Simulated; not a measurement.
# SiO₂: thermopower against doping

SiO₂, orthorhombic, space group I2₁2₁2₁ (No. 24), with a = 4.207 Å, b = 4.617 Å and c = 15.376 Å. Bands from the unnamed code (r²SCAN, 8 × 8 × 8 k-points) were interpolated to a fine mesh. The curves assume rigid bands and one relaxation time τ for all carriers. The cell was relaxed with PBEsol.

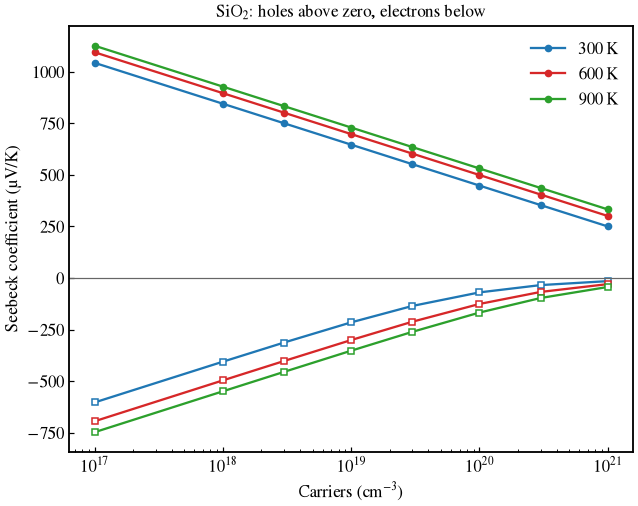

**Which carriers give the larger |S| at 300 K and 10²⁰ cm⁻³?** Holes: 448 µV/K against 70 µV/K.

**What is S of holes at 10¹⁹ cm⁻³ and 300 K?** About 646 µV/K.

**What does heating to 900 K do to it?** |S| rises to 729 µV/K.

**Why does |S| fall with doping?** More carriers bring the Fermi level closer to the band of the holes or into it, so that each carries less energy relative to the Fermi level.

A crystal with so wide a gap can hardly be doped like this; the curves show what its bands alone would give. This is not the usual form of SiO₂, which has the space group P3₁21.

Values given without a source come from calculations.

Measured cost of this study's runs, whether or not they are used above (unnamed code, r2SCAN, SiO2, 12 atoms, k-mesh 6×6×6, cutoff 600 eV), all on 4 threads of Arm Neoverse V1, shared host:

| run | dense mesh | runs | wall time |
| --- | --- | --- | --- |
| SCF | – | 1 | 26 s |
| SCF, dense-mesh levels and bands, from a saved state | 8×8×8 | 1 | 78 s |
| SCF and states at listed k-points, from a saved state | – | 3 | 28 to 91 s each |

Each time is that of one step. Some steps read the files of earlier runs, which need not all be listed here.
